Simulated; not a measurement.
```
Pt O C
1.0
     5.55554    0.00000    0.00000
    -2.77777    4.81124    0.00000
     0.00000    0.00000   23.37301
Pt O C
12 1 1
Direct
  0.33333 0.16667 0.17114
  0.33333 0.66667 0.17114
  0.83333 0.16667 0.17114
  0.83333 0.66667 0.17114
  0.16667 0.33333 0.27003
  0.16667 0.83333 0.27003
  0.66667 0.33333 0.27003
  0.66667 0.83333 0.27003
  0.00000 0.00000 0.36893
  0.00000 0.50000 0.36893
  0.50000 0.00000 0.36893
  0.50000 0.50000 0.36893
  0.00000 0.00000 0.48445
  0.00000 0.00000 0.53365
```

A point of a scan over the structure, not its minimum; not relaxed (largest force 1.8 eV/Å); PAW files of the earlier set (soft_1).

Theory: DFT PBE+D3(BJ), scalar-relativistic, plane waves, PAW.

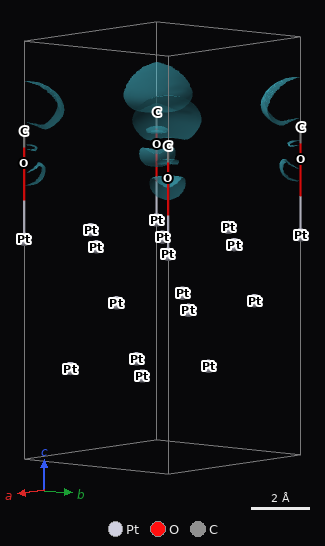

Pt12CO (slab). Isosurface of the ELF at 0.8 (cyan), seen at an oblique angle. Only the valence region is drawn (cores and ρ < 0.01 e/Å³ removed). Sticks mark near contacts.

Question: Identify the bonds, lone pairs and shells in this picture.

Answer: At this value the surface marks out one region between bonded C–O atoms, one lobe on C, pointing away from the bonds (lone pairs) and one lobe on O, pointing away from the bonds (lone pairs, which may merge into one lobe), counted in one cell of 14 atoms. Counts are for one cell; the picture repeats the cell along the surface. Profiles from the grid: C–O (1.15 Å): the ELF peaks at about 0.85 between the atoms. Pt–O (2.70 Å): the ELF is about 0.10 at the midpoint (no shared electron pair shows on this line).

Question: Metal or insulator at this level of theory?

Answer: It is metallic or semimetallic at this level of theory: no gap opens.

The PBE+D3(BJ) single point behind this (14 atoms in its input) took 27 s on 4 threads of Arm Neoverse V1, with a peak memory of 1.9 GiB. The command was `dft run input.yaml --threads 4 --pin off --max-ram 12288MiB --backend cpu --events-out ev --progress --plain --runs-dir out`. The host was shared with other jobs. The program was a development build.
